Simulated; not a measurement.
**V_N-V_Al (0) in a 54-atom cell of AlN (F-43m)**

One charge state (0) of a complex in AlN (F-43m), run in a cell of 54 host atoms with 1 N and 1 Al taken out.

Method: plane-wave PAW DFT, r2SCAN; relaxation and single points of a defect supercell.

### Step 1. Set-up

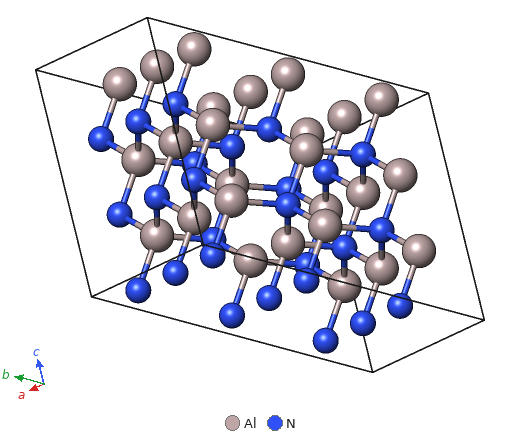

The starting structure, seen from a free direction (aluminium light grey, nitrogen blue).

The cell holds 52 atoms: 26 Al and 26 N. Its edges and angles: a = 9.269 Å, b = 9.269 Å, c = 9.269 Å, α = 60.0°, β = 60.0°, γ = 60.0°. It derives from AlN (space group F-43m). Nearest the centre at fractional (0.375, 0.375, 0.542): Al27 at 2.38 Å, Al31 at 2.38 Å, Al43 at 2.38 Å, N12 at 2.38 Å, N24 at 2.38 Å, N28 at 2.38 Å, N16 at 3.23 Å, N10 at 3.23 Å.

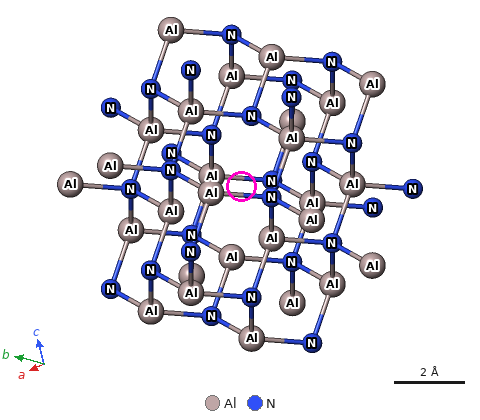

The atoms within 5 Å of the centre. A ring marks the centre wherever it is empty.

Structure file:

```xyz
52
Lattice="0.0000 6.5542 6.5542 6.5542 0.0000 6.5542 6.5542 6.5542 0.0000" Properties=species:S:1:pos:R:3 pbc="T T T"
Al    0.0000    0.0000    0.0000
N     1.0924    1.0924    1.0924
Al    2.1847    2.1847    0.0000
N     3.2771    3.2771    1.0924
Al    4.3695    4.3695    0.0000
N     5.4618    5.4618    1.0924
Al    2.1847    0.0000    2.1847
N     3.2771    1.0924    3.2771
Al    4.3695    2.1847    2.1847
N     5.4618    3.2771    3.2771
Al    6.5542    4.3695    2.1847
N     7.6466    5.4618    3.2771
Al    4.3695    0.0000    4.3695
N     5.4618    1.0924    5.4618
Al    6.5542    2.1847    4.3695
N     7.6466    3.2771    5.4618
Al    8.7389    4.3695    4.3695
N     9.8313    5.4618    5.4618
Al    0.0000    2.1847    2.1847
N     1.0924    3.2771    3.2771
Al    2.1847    4.3695    2.1847
N     3.2771    5.4618    3.2771
Al    4.3695    6.5542    2.1847
N     5.4618    7.6466    3.2771
Al    2.1847    2.1847    4.3695
N     3.2771    3.2771    5.4618
Al    4.3695    4.3695    4.3695
N     7.6466    7.6466    5.4618
Al    4.3695    2.1847    6.5542
N     5.4618    3.2771    7.6466
Al    6.5542    4.3695    6.5542
N     7.6466    5.4618    7.6466
Al    8.7389    6.5542    6.5542
N     9.8313    7.6466    7.6466
Al    0.0000    4.3695    4.3695
N     1.0924    5.4618    5.4618
Al    2.1847    6.5542    4.3695
N     3.2771    7.6466    5.4618
Al    4.3695    8.7389    4.3695
N     5.4618    9.8313    5.4618
Al    2.1847    4.3695    6.5542
N     3.2771    5.4618    7.6466
Al    4.3695    6.5542    6.5542
N     5.4618    7.6466    7.6466
Al    6.5542    8.7389    6.5542
N     7.6466    9.8313    7.6466
Al    4.3695    4.3695    8.7389
N     5.4618    5.4618    9.8313
Al    6.5542    6.5542    8.7389
N     7.6466    7.6466    9.8313
Al    8.7389    8.7389    8.7389
N     9.8313    9.8313    9.8313
```

Known beforehand: the electronic dielectric constant, 4.64, and the static one, 8.51, computed on the host (DFPT, PBEsol, on the r2SCAN cell), and a cell off the functional's own equilibrium shifts the ionic part.

The cell's shortest repeat is 9.3 Å.

### Step 2. Relaxation, r2SCAN

Each atom starts 0.05 Å or so off its site in a random direction: a symmetric start keeps its symmetry, and would miss off-centre moves and Jahn–Teller distortions. Forces are taken at one point at (¼, ¼, ¼).

Input file q0.relax/input.yaml:

```yaml
crystal:
  lattice:
    - [0.0, 6.55418986, 6.55418986]
    - [6.55418986, 0.0, 6.55418986]
    - [6.55418986, 6.55418986, 0.0]
  atoms:
    - { symbol: Al, position: [0.0, 0.0, 0.0] }
    - { symbol: "N", position: [0.08333333, 0.08333333, 0.08333333] }
    - { symbol: Al, position: [0.0, 0.0, 0.33333333] }
    - { symbol: "N", position: [0.08333333, 0.08333333, 0.41666667] }
    - { symbol: Al, position: [0.0, 0.0, 0.66666667] }
    - { symbol: "N", position: [0.08333333, 0.08333333, 0.75] }
    - { symbol: Al, position: [0.0, 0.33333333, 0.0] }
    - { symbol: "N", position: [0.08333333, 0.41666667, 0.08333333] }
    - { symbol: Al, position: [0.0, 0.33333333, 0.33333333] }
    - { symbol: "N", position: [0.08333333, 0.41666667, 0.41666667] }
    - { symbol: Al, position: [0.0, 0.33333333, 0.66666667] }
    - { symbol: "N", position: [0.08333333, 0.41666667, 0.75] }
    - { symbol: Al, position: [0.0, 0.66666667, 0.0] }
    - { symbol: "N", position: [0.08333333, 0.75, 0.08333333] }
    - { symbol: Al, position: [0.0, 0.66666667, 0.33333333] }
    - { symbol: "N", position: [0.08333333, 0.75, 0.41666667] }
    - { symbol: Al, position: [0.0, 0.66666667, 0.66666667] }
    - { symbol: "N", position: [0.08333333, 0.75, 0.75] }
    - { symbol: Al, position: [0.33333333, 0.0, 0.0] }
    - { symbol: "N", position: [0.41666667, 0.08333333, 0.08333333] }
    - { symbol: Al, position: [0.33333333, 0.0, 0.33333333] }
    - { symbol: "N", position: [0.41666667, 0.08333333, 0.41666667] }
    - { symbol: Al, position: [0.33333333, 0.0, 0.66666667] }
    - { symbol: "N", position: [0.41666667, 0.08333333, 0.75] }
    - { symbol: Al, position: [0.33333333, 0.33333333, 0.0] }
    - { symbol: "N", position: [0.41666667, 0.41666667, 0.08333333] }
    - { symbol: Al, position: [0.33333333, 0.33333333, 0.33333333] }
    - { symbol: "N", position: [0.41666667, 0.41666667, 0.75] }
    - { symbol: Al, position: [0.33333333, 0.66666667, 0.0] }
    - { symbol: "N", position: [0.41666667, 0.75, 0.08333333] }
    - { symbol: Al, position: [0.33333333, 0.66666667, 0.33333333] }
    - { symbol: "N", position: [0.41666667, 0.75, 0.41666667] }
    - { symbol: Al, position: [0.33333333, 0.66666667, 0.66666667] }
    - { symbol: "N", position: [0.41666667, 0.75, 0.75] }
    - { symbol: Al, position: [0.66666667, 0.0, 0.0] }
    - { symbol: "N", position: [0.75, 0.08333333, 0.08333333] }
    - { symbol: Al, position: [0.66666667, 0.0, 0.33333333] }
    - { symbol: "N", position: [0.75, 0.08333333, 0.41666667] }
    - { symbol: Al, position: [0.66666667, 0.0, 0.66666667] }
    - { symbol: "N", position: [0.75, 0.08333333, 0.75] }
    - { symbol: Al, position: [0.66666667, 0.33333333, 0.0] }
    - { symbol: "N", position: [0.75, 0.41666667, 0.08333333] }
    - { symbol: Al, position: [0.66666667, 0.33333333, 0.33333333] }
    - { symbol: "N", position: [0.75, 0.41666667, 0.41666667] }
    - { symbol: Al, position: [0.66666667, 0.33333333, 0.66666667] }
    - { symbol: "N", position: [0.75, 0.41666667, 0.75] }
    - { symbol: Al, position: [0.66666667, 0.66666667, 0.0] }
    - { symbol: "N", position: [0.75, 0.75, 0.08333333] }
    - { symbol: Al, position: [0.66666667, 0.66666667, 0.33333333] }
    - { symbol: "N", position: [0.75, 0.75, 0.41666667] }
    - { symbol: Al, position: [0.66666667, 0.66666667, 0.66666667] }
    - { symbol: "N", position: [0.75, 0.75, 0.75] }
  host:
    repeats: [3, 3, 3]
    atoms:
      - { symbol: Al, position: [0.0, 0.0, 0.0] }
      - { symbol: "N", position: [0.25, 0.25, 0.25] }
basis:
  ecutwfc: 500
  xc_grid: 2
hamiltonian:
  xc: r2scan
  pseudopotentials: { kind: paw, paw: { folder: soft_1 } }
kpoints:
  mp_grid: { grid: [1, 1, 1], shift: [0.25, 0.25, 0.25] }
scf:
  occupations: { method: fixed }
  max_iter: 80
output:
  forces: true
  charged_corrections:
    epsilon: 4.64
    static_epsilon: 8.51
    defect_position: [0.375, 0.375, 0.541667]
relax:
  f_tol: 0.02
  max_steps: 80
  random_displacement: { amplitude: 0.05, seed: 3564 }
checkpoint:
  write: "../q0.relax.run"
  compress: false
  write_wavefunctions: true
  write_every: 100000
```

Command:

```console
$ dft run input.yaml --threads 4 --pin off --max-ram 7536MiB --backend cpu --events-out ev --progress --plain --runs-dir out
```

Numbers of over 12 decimals in the logs are rounded to 6 here.

What it wrote:

```text
[... repeated set-up lines and file paths are left out, and long positions are rounded to six places ...]
Engine: dft, aarch64-unknown-linux-gnu
Pseudopotentials: kind: paw
Pseudopotential: Al, paw, valence charge 3, recommended cutoff 500 eV (meta_gga), soft_1/Al.paw
Pseudopotential: N, paw, valence charge 5, recommended cutoff 500 eV (meta_gga), soft_1/N.paw
Functional definition: r2SCAN
  parameter k0 = 0.174
  parameter k1 = 0.065
  parameter a1 = 4.9479
  exchange = r2scan_x(k0 = k0, k1 = k1, a1 = a1)
  correlation = r2scan_c
Crystal: 52 atoms, lattice volume = 563.102 Å³
Basis set: ecut = 500 eV, 14331 PW (Γ), exchange–correlation on 144×144×144 points (8 copies of the dense FFT grid, shifted against one another)
Bands: 156, of which v1, the nominal top of the filled ones, is band 104 counted from 1 (103 counted from 0)
Symmetry: 1 space group operations
k-points: 1
Non-local potential: Al, projectors of the file, l = 0: 2, l = 1: 2, l = 2: 1
Non-local potential: N, projectors of the file, l = 0: 2, l = 1: 2, l = 2: 1
PAW form: soft (Blöchl's): semilocal exchange-correlation on the pseudo side does not see the compensation charge
PAW frozen core: Al, regenerated for the run's functional (the file was generated under x = pbe(κ = 0.804, μ = 0.219515), c = pbe(β = 0.066725))
PAW frozen core: N, regenerated for the run's functional (the file was generated under x = pbe(κ = 0.804, μ = 0.219515), c = pbe(β = 0.066725))
PAW one-centre angular grid: Al, 302 points (default); XC on 160 Gauss nodes
PAW one-centre angular grid: N, 302 points (default); XC on 160 Gauss nodes
Initial density: superposition of atomic densities (chi_scale 0.1, normalization cell, long waves kept (reshape's long-wave potential 0.14 eV rms))
Initial wavefunctions: pseudopotential atomic-orbital guess
Functional: x = r2scan, c = r2scan; τ floored in thin density (d = 2e-4 eV/Å³)
SCF iter   1: F=—  HF=-24155.275514 eV  |F-HF|=—  |Δ(HF+E_count)|=         —  Δρ=1.35e-1  dr2=1.37e2  dr2_τ=1.44e1  ethr=3.10e-3  ⟨swp⟩=5.0  Hψ=516  notcnv=0  defer=50
preconditioner: auto → Resta (q_TF=auto, 2.311 Å⁻¹)  ε∞=3.3  [insulator: Δε(μ)=1.116 eV  Ē_g=14.920 eV  n_scr=112 (ndim 8)  ℏωp=22.6 eV  f_vac=0.000  ε∞_Penn≈3.3]
SCF iter   2: F=—  HF=-24125.988262 eV  |F-HF|=—  |Δ(HF+E_count)|=    2.93e1  Δρ=5.78e-2  dr2=1.89e1  dr2_τ=3.67e0  ethr=3.10e-3  ⟨swp⟩=3.0  Hψ=286  notcnv=0  defer=49
SCF iter   3: F=—  HF=-24128.399070 eV  |F-HF|=—  |Δ(HF+E_count)|=    2.41e0  Δρ=4.87e-2  dr2=1.67e1  dr2_τ=1.24e0  ethr=3.10e-3  ⟨swp⟩=2.0  Hψ=268  notcnv=0  defer=48
SCF iter   4: F=—  HF=-24127.769214 eV  |F-HF|=—  |Δ(HF+E_count)|=   6.30e-1  Δρ=3.59e-2  dr2=9.22e0  dr2_τ=8.11e-1  ethr=3.10e-3  ⟨swp⟩=3.0  Hψ=247  notcnv=0  defer=49
SCF iter   5: F=—  HF=-24126.995601 eV  |F-HF|=—  |Δ(HF+E_count)|=   7.74e-1  Δρ=2.29e-2  dr2=4.21e0  dr2_τ=1.81e-1  ethr=3.10e-3  ⟨swp⟩=2.0  Hψ=192  notcnv=0  defer=49
SCF iter   6: F=—  HF=-24127.093956 eV  |F-HF|=—  |Δ(HF+E_count)|=   9.84e-2  Δρ=1.87e-2  dr2=3.56e0  dr2_τ=1.76e-1  ethr=2.02e-3  ⟨swp⟩=2.0  Hψ=166  notcnv=0  defer=48
SCF iter   7: F=—  HF=-24126.906316 eV  |F-HF|=—  |Δ(HF+E_count)|=   1.88e-1  Δρ=1.67e-2  dr2=2.61e0  dr2_τ=2.39e-2  ethr=1.71e-3  ⟨swp⟩=1.0  Hψ=110  notcnv=0  defer=46
SCF iter   8: F=—  HF=-24126.826631 eV  |F-HF|=—  |Δ(HF+E_count)|=   7.97e-2  Δρ=1.26e-2  dr2=2.15e0  dr2_τ=3.89e-2  ethr=1.26e-3  ⟨swp⟩=2.0  Hψ=111  notcnv=0  defer=46
SCF iter   9: F=—  HF=-24127.055781 eV  |F-HF|=—  |Δ(HF+E_count)|=   2.29e-1  Δρ=2.28e-2  dr2=4.94e0  dr2_τ=1.60e-1  ethr=1.03e-3  ⟨swp⟩=2.0  Hψ=115  notcnv=0  defer=47  recentre
SCF iter  10: F=—  HF=-24126.779041 eV  |F-HF|=—  |Δ(HF+E_count)|=   2.77e-1  Δρ=9.67e-3  dr2=9.80e-1  dr2_τ=8.54e-3  ethr=1.03e-3  ⟨swp⟩=1.0  Hψ=164  notcnv=0  defer=46
SCF iter  11: F=—  HF=-24126.764169 eV  |F-HF|=—  |Δ(HF+E_count)|=   1.49e-2  Δρ=1.13e-2  dr2=1.16e0  dr2_τ=4.95e-2  ethr=4.71e-4  ⟨swp⟩=1.0  Hψ=110  notcnv=0  defer=46
SCF iter  12: F=—  HF=-24126.762186 eV  |F-HF|=—  |Δ(HF+E_count)|=   1.98e-3  Δρ=1.02e-2  dr2=1.00e0  dr2_τ=7.06e-2  ethr=4.71e-4  ⟨swp⟩=1.0  Hψ=110  notcnv=0  defer=46
SCF iter  13: F=—  HF=-24126.762334 eV  |F-HF|=—  |Δ(HF+E_count)|=   1.48e-4  Δρ=1.09e-2  dr2=1.15e0  dr2_τ=9.53e-3  ethr=4.71e-4  ⟨swp⟩=1.0  Hψ=110  notcnv=0  defer=46
SCF iter  14: F=—  HF=-24126.752743 eV  |F-HF|=—  |Δ(HF+E_count)|=   9.59e-3  Δρ=2.33e-3  dr2=5.51e-2  dr2_τ=1.46e-3  ethr=4.71e-4  ⟨swp⟩=1.0  Hψ=110  notcnv=0  defer=46
SCF iter  15: F=—  HF=-24126.754372 eV  |F-HF|=—  |Δ(HF+E_count)|=   1.63e-3  Δρ=5.99e-3  dr2=3.14e-1  dr2_τ=1.02e-2  ethr=2.65e-5  ⟨swp⟩=1.0  Hψ=110  notcnv=0  defer=46
SCF iter  16: F=—  HF=-24126.765363 eV  |F-HF|=—  |Δ(HF+E_count)|=   1.10e-2  Δρ=1.30e-2  dr2=1.59e0  dr2_τ=5.40e-2  ethr=2.65e-5  ⟨swp⟩=2.0  Hψ=111  notcnv=0  defer=46  recentre
SCF iter  17: F=—  HF=-24126.752083 eV  |F-HF|=—  |Δ(HF+E_count)|=   1.33e-2  Δρ=1.09e-3  dr2=1.11e-2  dr2_τ=7.71e-4  ethr=2.65e-5  ⟨swp⟩=1.0  Hψ=110  notcnv=0  defer=46
SCF iter  18: F=—  HF=-24126.751924 eV  |F-HF|=—  |Δ(HF+E_count)|=   1.59e-4  Δρ=9.06e-4  dr2=7.09e-3  dr2_τ=1.35e-4  ethr=5.35e-6  ⟨swp⟩=1.0  Hψ=110  notcnv=0  defer=46
[...]
relax step   6: F+E_penalty+E_count = -24129.04118215 eV  Δ(F+E_penalty+E_count) = -2.570e-2 eV  max|allowed force component| = 7.424e-2 eV/Å  Δτ_max = 0.0705 Å  (12 SCF iters, dr2 threshold 8.34e-6 eV, accepted)
relax step   7: F+E_penalty+E_count = -24129.02315740 eV  Δ(F+E_penalty+E_count) = +1.802e-2 eV  max|allowed force component| = 3.440e-1 eV/Å  Δτ_max = 0.0598 Å  (12 SCF iters, dr2 threshold 1.18e-6 eV, rejected (line search))
relax step   8: F+E_penalty+E_count = -24129.04963362 eV  Δ(F+E_penalty+E_count) = -8.451e-3 eV  max|allowed force component| = 4.906e-2 eV/Å  Δτ_max = 0.0287 Å  (10 SCF iters, accepted)
relax step   9: F+E_penalty+E_count = -24129.07070759 eV  Δ(F+E_penalty+E_count) = -2.107e-2 eV  max|allowed force component| = 1.717e-1 eV/Å  Δτ_max = 0.0968 Å  (9 SCF iters, dr2 threshold 5.13e-7 eV, accepted)
relax step  10: F+E_penalty+E_count = -24128.84170417 eV  Δ(F+E_penalty+E_count) = +2.290e-1 eV  max|allowed force component| = 7.472e-1 eV/Å  Δτ_max = 0.1470 Å  (6 SCF iters, dr2 threshold 1.29e-5 eV, rejected (line search))
relax step  11: F+E_penalty+E_count = -24129.07780740 eV  Δ(F+E_penalty+E_count) = -7.100e-3 eV  max|allowed force component| = 1.809e-1 eV/Å  Δτ_max = 0.0384 Å  (9 SCF iters, accepted)
relax step  12: F+E_penalty+E_count = -24129.07082591 eV  Δ(F+E_penalty+E_count) = +6.981e-3 eV  max|allowed force component| = 2.430e-1 eV/Å  Δτ_max = 0.0362 Å  (5 SCF iters, dr2 threshold 3.27e-5 eV, rejected (line search))
relax step  13: F+E_penalty+E_count = -24129.08665912 eV  Δ(F+E_penalty+E_count) = -8.852e-3 eV  max|allowed force component| = 2.538e-2 eV/Å  Δτ_max = 0.0159 Å  (8 SCF iters, accepted)
[...]
relax step  14: F+E_penalty+E_count = -24129.08706078 eV  Δ(F+E_penalty+E_count) = -4.017e-4 eV  max|allowed force component| = 1.478e-2 eV/Å  Δτ_max = 0.0057 Å  (6 SCF iters, accepted)
NSCF: frozen V_eff on 1 k-points
the band table was solved once a step of the walk had ended and its energy, with any forces and stress, was formed, with the checks that follow a solve (918 applications of the Hamiltonian). They found nothing against the state; [...]
iter 1 solved again at ethr=2.67e-11 eV; its pass at ethr=3.10e-3 eV (dr2=5.56e-8 eV) is discarded
SCF iter   1: F=—  HF=-24129.087061 eV  |F-HF|=—  |Δ(HF+E_count)|=         —  Δρ=3.12e-6  dr2=5.56e-8  dr2_τ=4.74e-9  ethr=2.67e-11  ⟨swp⟩=1.0  Hψ=435  notcnv=0
SCF iter   2: F=-24129.087061 eV  HF=-24129.087061 eV  |F-HF|=1.44e-8  |Δ(HF+E_count)|=   1.22e-8  Δρ=1.69e-6  dr2=1.72e-8  dr2_τ=8.56e-10  ethr=2.67e-11  ⟨swp⟩=4.0  Hψ=366  notcnv=0
SCF 15 converged in 2 iterations: F = -24129.087061 eV  dr2 = 1.72e-8
NSCF: frozen V_eff on 1 k-points
the band table was solved once a step of the walk had ended and its energy, with any forces and stress, was formed, with the checks that follow a solve (637 applications of the Hamiltonian). They found nothing against the state; [...]
SCF converged after 2 iterations
Free energy (F): -24129.087061 eV
Harris-Foulkes:  -24129.087061 eV  (|F-HF|=1.44e-8)
Internal energy: -24129.087061 eV  (E = F + TS)
E sigma→0 (E₀):  -24129.087061 eV
Fermi energy:    8.000474 eV
--- Per-component energies (eV) ---
  E_band       = 216.009645
  E_kinetic    = 4106.294825
  E_local      = -6071.804088  (includes V_loc(G=0)·N_el)
  E_nonlocal   = 1137.117564
  E_hartree    = 2291.525094
  E_xc         = -2500.496534
  E_vxc        = -3060.736471  (∫ρ·V_xc dr)
  E_paw        = -15731.466937  (= ΣΔE_a)
  E_vpaw       = -641.710430  (= ΣTr[D̂ρ^β])
  E_aug_tail   = -0.000123  (compensation charges beyond the density's cutoff)
  E_vtau       = 163.797973  (kinetic-family band-sum trace: ∫τ·v_τ [+ j·A + Jᵃ·Aᵃ] dr)
  E_ewald      = -7357.925367
  E_core_change = -2.331495  (= ΣΔE_core)
  E_smearing   = -0.000000  (= −TS)
  E_closure    = -0.000000  (closes the sum)
  Σ components = -24129.087061   (vs F -24129.087061, Δ=0.00e0)
--- Forces (eV/Å), atoms counted from 1 ---
  atom   1  Al    -0.00287963     0.00006526     0.00036245
  atom   2  N      0.00416937    -0.00039639    -0.00096726
  [... 9 atoms left out ...]
  atom  12  N      0.00551543     0.00093127    -0.01186600
  [... 3 atoms left out ...]
  atom  16  N      0.00394558     0.00241603    -0.00713438
  [... 7 atoms left out ...]
  atom  24  N     -0.00564969    -0.00480266    -0.00561619
  [... 2 atoms left out ...]
  atom  27  Al     0.00872154     0.00750957     0.00156048
  atom  28  N      0.00007959    -0.00484706    -0.01236891
  [... 2 atoms left out ...]
  atom  31  Al    -0.01444331     0.00195287    -0.00337509
  [... 1 atom left out ...]
  atom  33  Al    -0.00597309     0.00438601     0.00969807
  [... 5 atoms left out ...]
  atom  39  Al     0.00297858     0.00584316     0.00675479
  [... 3 atoms left out ...]
  atom  43  Al     0.00683124    -0.00110667    -0.00788886
  [... 1 atom left out ...]
  atom  45  Al     0.00217161     0.00328715     0.00947170
  [... 7 atoms left out ...]
  max |Σ_I F_I| component: 2.36e-2 eV/Å
--- Band table (eV) ---
  k-point 0: bands = ["-9.4891", "-8.8229", "-8.5841", "-8.4200", [... 148 left out ...] "17.5024", "17.5908", "17.6078", "17.9244"]
--- Relaxed structure (14 steps of the walk, 11 accepted, 0 SCFs on fresh bases) ---
  F+E_penalty+E_count = -24129.08706078 eV   max|allowed force component| = 1.478e-2 eV/Å
  atoms:
    - { symbol: Al, position: [0.001247, 9.375046667545509e-5, -0.001155] }
    - { symbol: N, position: [0.083415, 0.082289, 0.085997] }
    [... 9 atoms left out ...]
    - { symbol: N, position: [0.064827, 0.424011, 0.755129] }
    [... 3 atoms left out ...]
    - { symbol: N, position: [0.082688, 0.749907, 0.418075] }
    [... 7 atoms left out ...]
    - { symbol: N, position: [0.425139, 0.063287, 0.755641] }
    [... 2 atoms left out ...]
    - { symbol: Al, position: [0.318578, 0.317328, 0.321137] }
    - { symbol: N, position: [0.426220, 0.424984, 0.755044] }
    [... 2 atoms left out ...]
    - { symbol: Al, position: [0.318694, 0.708197, 0.322356] }
    [... 1 atom left out ...]
    - { symbol: Al, position: [0.333100, 0.661205, 0.672418] }
    [... 5 atoms left out ...]
    - { symbol: Al, position: [0.660789, -0.000182, 0.673198] }
    [... 3 atoms left out ...]
    - { symbol: Al, position: [0.709536, 0.317632, 0.321939] }
    [... 1 atom left out ...]
    - { symbol: Al, position: [0.662389, 0.331956, 0.672265] }
    [... 7 atoms left out ...]
```

Run time: 3.6 min. Hardware: 4 threads of Arm Neoverse N1, shared host; peak memory 1.1 GiB; 14 min of CPU time.

[end of part 1 of 2]

[Logs are printed without paths, hosts, clocks, repeated set-up lines and the standing remarks that a program may print on its own settings, such as how far it seeks lower states.]

[Hosts, paths, dates, database ids (printed as entryN), source tags and the programs' standing remarks are cut or masked in the printed files.]

[A defect's name tells the site on which it was built; relaxed atoms can leave that site.]

[For some hosts the program warned that the k-mesh of the response run may be too coarse for force constants and the static dielectric constant; such warnings are not shown here.]
